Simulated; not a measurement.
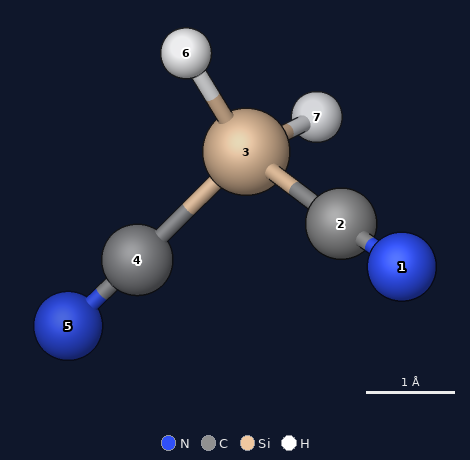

**Figure 1.** The starting structure (ball-and-stick view, seen at a tilt; atoms are numbered from 1 in the order of the input).

# Run report: C$_{2}$H$_{2}$N$_{2}$Si, molecular dynamics (part 1 of 2)

System: C$_{2}$H$_{2}$N$_{2}$Si, SMILES N#C[SiH2]C#N.
Method: RKS BLYP-d4/def2-SVP.

The geometry comes from this level: PBE0-D4/def2-TZVP. Figures and captions count atoms from 1; the log counts them from 0 in places.

## Input file
```yaml
crystal:
  periodic: [false, false, false]
  atoms:
    - {symbol: N, position_ang: [0.186918, -2.495675, 1.005969]}
    - {symbol: C, position_ang: [0.263824, -1.396717, 0.671999]}
    - {symbol: Si, position_ang: [0.422298, 0.363495, 0.162928]}
    - {symbol: C, position_ang: [-0.971314, 0.722962, -0.982168]}
    - {symbol: N, position_ang: [-1.834576, 0.973466, -1.701325]}
    - {symbol: H, position_ang: [0.298714, 1.221656, 1.354871]}
    - {symbol: H, position_ang: [1.695336, 0.542712, -0.557974]}
basis:
  gaussian: {orbitals: def2-SVP}
hamiltonian: {xc: {name: BLYP}, dispersion: d4}
md: {timestep: 0.5 fs, n_steps: 20, ensemble: nvt_nose_hoover, temperature: 700, initial_velocities: maxwell_boltzmann, seed: 887}
```

Command:
```bash
dft run in.yaml --threads 4 --pin off --events-out ev --progress --plain --max-ram 10444MiB
```

## What the program printed
```
Functional definition: BLYP
  name "BLYP"
  cite "Becke, Phys. Rev. A 38, 3098 (1988) doi:10.1103/PhysRevA.38.3098"
  cite "Lee, Yang & Parr, Phys. Rev. B 37, 785 (1988) doi:10.1103/PhysRevB.37.785"
  parameter beta = 0.0042
  parameter a = 0.04918
  parameter b = 0.132
  parameter c = 0.2533
  parameter d = 0.349
  exchange = b88_x(beta = beta)
  correlation = lyp_c(a = a, b = b, c = c, d = d)
972 factors; their error is unknown
mean field evaluation 1: about -12947.2693 eV, gradient 5.7e1 eV
mean field evaluation 2: about -12908.7062 eV, gradient 1.3e2 eV
mean field evaluation 4: about -12955.2499 eV, gradient 6.8e0 eV
mean field evaluation 8: about -12955.3758 eV, gradient 1.2e-1 eV
mean field evaluation 16: about -12955.3133 eV, gradient 2.4e-4 eV
mean field -12955.31327856 eV, -476.0989815602 hartree, gradient 2.6e-5 eV, S^2 0.000000; 0 other end points of the search recorded, 0 dependent functions left out
the calculation of the forces begins
reference -12955.31357566 eV, -476.0989924786 hartree; 21, 21 occupied and 63, 63 virtual orbitals, 972 factors
md step     0: t =     0.00 fs  T =   700.0 K  F+E_penalty+E_count = -12955.63387145 eV  E_kin = 0.452410 eV  conserved = -12955.18146145 eV  (27 SCF iters)
these checks for a lower state are left out or cut short: starts, cluster_reference, orbital_swaps, neighbouring_geometries, increment
972 factors; their error is unknown
mean field -12955.30335564 eV, -476.0986168999 hartree, gradient 5.9e-6 eV, S^2 0.000000; 0 other end points of the search recorded, 0 dependent functions left out
[... from here on the field's lines of each further geometry are left out, up to the last ...]
md step     1: t =     0.50 fs  T =   685.1 K  F+E_penalty+E_count = -12955.62416503 eV  E_kin = 0.442787 eV  conserved = -12955.18137826 eV  (31 SCF iters, 3 dispersion substeps)
md step     2: t =     1.00 fs  T =   669.3 K  F+E_penalty+E_count = -12955.61385532 eV  E_kin = 0.432561 eV  conserved = -12955.18129447 eV  (31 SCF iters, 3 dispersion substeps)
md step     3: t =     1.50 fs  T =   654.6 K  F+E_penalty+E_count = -12955.60427861 eV  E_kin = 0.423055 eV  conserved = -12955.18122516 eV  (31 SCF iters, 3 dispersion substeps)
md step     4: t =     2.00 fs  T =   642.6 K  F+E_penalty+E_count = -12955.59652442 eV  E_kin = 0.415340 eV  conserved = -12955.18118933 eV  (30 SCF iters, 3 dispersion substeps)
md step     5: t =     2.50 fs  T =   634.3 K  F+E_penalty+E_count = -12955.59114826 eV  E_kin = 0.409954 eV  conserved = -12955.18120297 eV  (31 SCF iters, 3 dispersion substeps)
md step     6: t =     3.00 fs  T =   629.2 K  F+E_penalty+E_count = -12955.58793874 eV  E_kin = 0.406683 eV  conserved = -12955.18127074 eV  (31 SCF iters, 3 dispersion substeps)
md step     7: t =     3.50 fs  T =   625.9 K  F+E_penalty+E_count = -12955.58586493 eV  E_kin = 0.404510 eV  conserved = -12955.18137843 eV  (31 SCF iters, 3 dispersion substeps)
md step     8: t =     4.00 fs  T =   621.7 K  F+E_penalty+E_count = -12955.58329032 eV  E_kin = 0.401828 eV  conserved = -12955.18149646 eV  (30 SCF iters, 3 dispersion substeps)
md step     9: t =     4.50 fs  T =   614.1 K  F+E_penalty+E_count = -12955.57841678 eV  E_kin = 0.396873 eV  conserved = -12955.18159032 eV  (31 SCF iters, 3 dispersion substeps)
md step    10: t =     5.00 fs  T =   600.7 K  F+E_penalty+E_count = -12955.56981093 eV  E_kin = 0.388240 eV  conserved = -12955.18163194 eV  (31 SCF iters, 3 dispersion substeps)
md step    11: t =     5.50 fs  T =   580.7 K  F+E_penalty+E_count = -12955.55682871 eV  E_kin = 0.375297 eV  conserved = -12955.18160980 eV  (31 SCF iters, 3 dispersion substeps)
md step    12: t =     6.00 fs  T =   554.5 K  F+E_penalty+E_count = -12955.53979584 eV  E_kin = 0.358363 eV  conserved = -12955.18153032 eV  (31 SCF iters, 3 dispersion substeps)
md step    13: t =     6.50 fs  T =   523.9 K  F+E_penalty+E_count = -12955.51991283 eV  E_kin = 0.338619 eV  conserved = -12955.18141425 eV  (31 SCF iters, 3 dispersion substeps)
md step    14: t =     7.00 fs  T =   491.7 K  F+E_penalty+E_count = -12955.49894523 eV  E_kin = 0.317802 eV  conserved = -12955.18128872 eV  (31 SCF iters, 3 dispersion substeps)
md step    15: t =     7.50 fs  T =   460.8 K  F+E_penalty+E_count = -12955.47881456 eV  E_kin = 0.297809 eV  conserved = -12955.18117816 eV  (31 SCF iters, 3 dispersion substeps)
md step    16: t =     8.00 fs  T =   433.7 K  F+E_penalty+E_count = -12955.46120966 eV  E_kin = 0.280313 eV  conserved = -12955.18110130 eV  (31 SCF iters, 3 dispersion substeps)
md step    17: t =     8.50 fs  T =   412.3 K  F+E_penalty+E_count = -12955.44729466 eV  E_kin = 0.266466 eV  conserved = -12955.18106806 eV  (29 SCF iters, 3 dispersion substeps)
md step    18: t =     9.00 fs  T =   397.3 K  F+E_penalty+E_count = -12955.43755749 eV  E_kin = 0.256758 eV  conserved = -12955.18107747 eV  (31 SCF iters, 3 dispersion substeps)
md step    19: t =     9.50 fs  T =   388.4 K  F+E_penalty+E_count = -12955.43181117 eV  E_kin = 0.251009 eV  conserved = -12955.18112273 eV  (31 SCF iters, 3 dispersion substeps)
the calculation of the forces begins
reference -12955.10816921 eV, -476.0914439306 hartree; 21, 21 occupied and 63, 63 virtual orbitals, 972 factors
972 factors; their error is unknown
mean field evaluation 192: about -12955.1079 eV, gradient 2.4e-3 eV
mean field -12955.10787252 eV, -476.0914330278 hartree, gradient 7.7e-6 eV, S^2 0.000000; 1 other end points of the search recorded, 0 dependent functions left out
the calculation of the forces begins
reference -12955.10816921 eV, -476.0914439306 hartree; 21, 21 occupied and 63, 63 virtual orbitals, 972 factors
md step    20: t =    10.00 fs  T =   384.5 K  F+E_penalty+E_count = -12955.42931374 eV  E_kin = 0.248493 eV  conserved = -12955.18118983 eV  (28 SCF iters, 3 dispersion substeps)
```

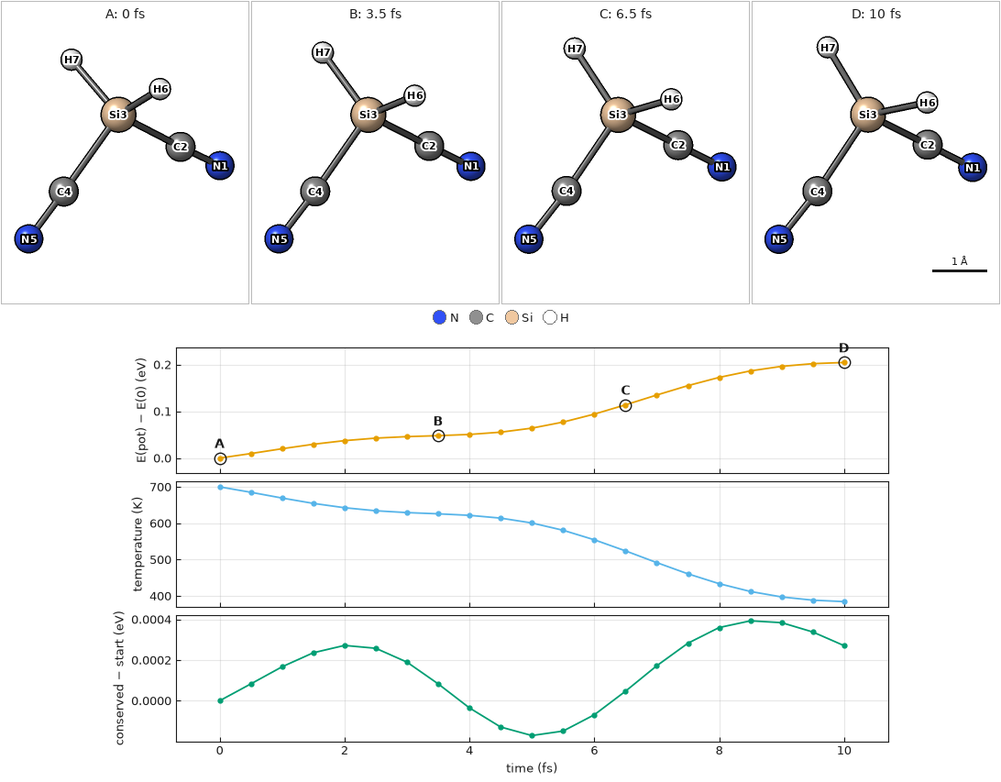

**Figure 2.** Frames of the molecular dynamics (ball-and-stick, seen at a tilt) above the curves, on which the letters mark them. The trajectory kept here has 21 frames over 10 fs. The temperature starts at 700 K, ranges from 384 to 700 K and averages 475 K over the second half. The potential energy ends 0.205 eV above its first value. The conserved quantity stays within 0.00056 eV. After an unweighted best fit of the last frame on the first, the root-mean-square displacement is 0.14 Å.

```
Total energy: -12955.42961042 eV, -476.1032566774 hartree
Atom 0 at     0.129644    -2.476710     1.052670 Å, force     0.229407     0.675665    -0.370955 eV/Å
Atom 1 at     0.329865    -1.403125     0.604764 Å, force    -0.079263    -1.537753     0.208812 eV/Å
Atom 2 at     0.436026     0.355580     0.132848 Å, force    -0.030684     1.036751     2.522593 eV/Å
Atom 3 at    -0.987844     0.741029    -0.918072 Å, force    -1.200522     0.323250    -1.873225 eV/Å
Atom 4 at    -1.835928     0.955760    -1.716119 Å, force     0.740268    -0.156772     0.923209 eV/Å
Atom 5 at     0.072723     0.972246     1.546584 Å, force     0.428779    -0.172867    -1.137604 eV/Å
Atom 6 at     1.763528     0.856229    -0.317558 Å, force    -0.087986    -0.168275    -0.272830 eV/Å
Dipole moment:     0.527828     0.422802     0.065243 e Å
```

## Trajectory as extended XYZ (Å, eV, eV/Å), 21 frames, from step=0 to step=20
```
7
Properties=species:S:1:pos:R:3:forces:R:3 step=0 time_fs=0.0 energy=-12955.63387 temperature=700.0
N     0.1869   -2.4957    1.0060   -0.1834  -2.4969   0.7524
C     0.2638   -1.3967    0.6720    0.1723   2.0676  -0.6081
Si    0.4223    0.3635    0.1629    0.0664   0.0599   0.0271
C    -0.9713    0.7230   -0.9822    1.6327  -0.4386   1.3477
N    -1.8346    0.9735   -1.7013   -1.9640   0.5589  -1.6323
H     0.2987    1.2217    1.3549    0.0120   0.1859   0.2292
H     1.6953    0.5427   -0.5580    0.2641   0.0633  -0.1160
7
Properties=species:S:1:pos:R:3:forces:R:3 step=1 time_fs=0.5 energy=-12955.62416 temperature=685.1
N     0.1840   -2.4938    1.0081   -0.1883  -2.4502   0.7496
C     0.2671   -1.3965    0.6688    0.1840   1.9745  -0.6268
Si    0.4224    0.3629    0.1614    0.1689  -0.0548  -0.1696
C    -0.9731    0.7241   -0.9791    1.7662  -0.4774   1.4150
N    -1.8331    0.9721   -1.7009   -2.0925   0.5945  -1.7385
H     0.2873    1.1962    1.3513   -0.0107   0.3740   0.4645
H     1.7057    0.5611   -0.5460    0.1725   0.0394  -0.0941
7
Properties=species:S:1:pos:R:3:forces:R:3 step=2 time_fs=1.0 energy=-12955.61385 temperature=669.3
N     0.1811   -2.4923    1.0103   -0.1836  -2.2916   0.7112
C     0.2703   -1.3960    0.6655    0.1860   1.7605  -0.6078
Si    0.4225    0.3623    0.1599    0.2925  -0.1448  -0.3571
C    -0.9745    0.7251   -0.9757    1.7986  -0.4861   1.3991
N    -1.8320    0.9709   -1.7008   -2.1274   0.6028  -1.7673
H     0.2758    1.1717    1.3489   -0.0355   0.5466   0.6885
H     1.7165    0.5796   -0.5343    0.0695   0.0125  -0.0667
7
Properties=species:S:1:pos:R:3:forces:R:3 step=3 time_fs=1.5 energy=-12955.60428 temperature=654.6
N     0.1782   -2.4913    1.0127   -0.1685  -2.0328   0.6392
C     0.2736   -1.3951    0.6621    0.1776   1.4385  -0.5528
Si    0.4227    0.3617    0.1583    0.4297  -0.2001  -0.5146
C    -0.9756    0.7261   -0.9721    1.7286  -0.4651   1.2976
N    -1.8312    0.9698   -1.7010   -2.0678   0.5840  -1.7160
H     0.2642    1.1484    1.3481   -0.0599   0.6923   0.8831
H     1.7275    0.5981   -0.5228   -0.0397  -0.0168  -0.0366
7
Properties=species:S:1:pos:R:3:forces:R:3 step=4 time_fs=2.0 energy=-12955.59652 temperature=642.6
N     0.1752   -2.4906    1.0151   -0.1430  -1.6919   0.5378
C     0.2770   -1.3938    0.6585    0.1588   1.0280  -0.4661
Si    0.4228    0.3611    0.1567    0.5719  -0.2127  -0.6219
C    -0.9763    0.7269   -0.9682    1.5620  -0.4163   1.1142
N    -1.8308    0.9687   -1.7015   -1.9191   0.5403  -1.5878
H     0.2525    1.1269    1.3494   -0.0804   0.8004   1.0302
H     1.7383    0.6165   -0.5113   -0.1501  -0.0478  -0.0064
```

The run behind this (7 atoms in its input) took 13 s (wall time) on 4 threads of Arm Neoverse V1. The host was shared, so the time is rough. The program was a development build.
